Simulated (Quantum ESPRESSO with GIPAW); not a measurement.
# Calculated ²⁹Si NMR of SiO₂

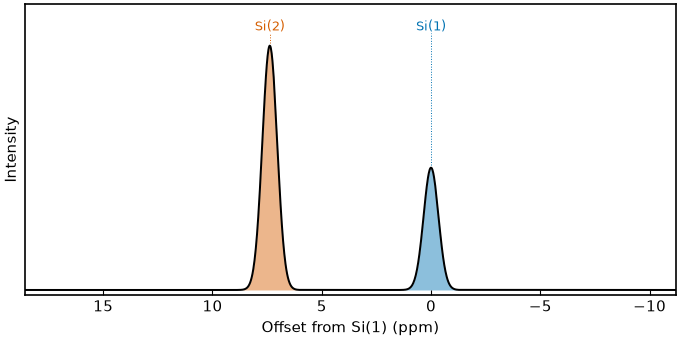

SiO₂, orthorhombic, space group Pmma (No. 51). Shieldings were computed by the GIPAW method with PBEsol in Quantum ESPRESSO, after the atoms had been relaxed in the given cell. No reference is used here: the axis counts from the most shielded site, Si(1). The spectrum is drawn from the tensors for spinning at 10 kHz in 14.1 T, with lines 0.80 ppm wide; couplings between nuclei are left out.

| site | neighbours | atoms in the computed cell | offset (ppm) |
| --- | --- | --- | --- |
| Si(2) | four O at 1.61 to 1.61 Å, all of them bridging | 4 | 7.4 |
| Si(1) | four O at 1.60 to 1.61 Å, all of them bridging | 2 | 0.0 |

Each line's area counts the atoms of its site, here 2 : 1 from left to right. Si(1) is the most shielded site and therefore stands farthest to the right. This is not the usual form of SiO₂, which has the space group P3₁21.

Wall times in the study that this comes from, which may hold more runs than are used here (PBEsol, SiO2, 18 atoms, k-mesh 3×2×2, cutoff 55 Ry), all on 4 MPI ranks of Arm Neoverse V1, shared host:

| program | run | wall time |
| --- | --- | --- |
| Quantum ESPRESSO's pw.x | SCF | 2.1 min |
| Quantum ESPRESSO's gipaw.x | NMR shieldings | 6 min |

Each time is that of one step. Some steps read the files of earlier runs, which need not all be listed here.

[This study's Quantum ESPRESSO runs used a patched development version (8.0dev).]
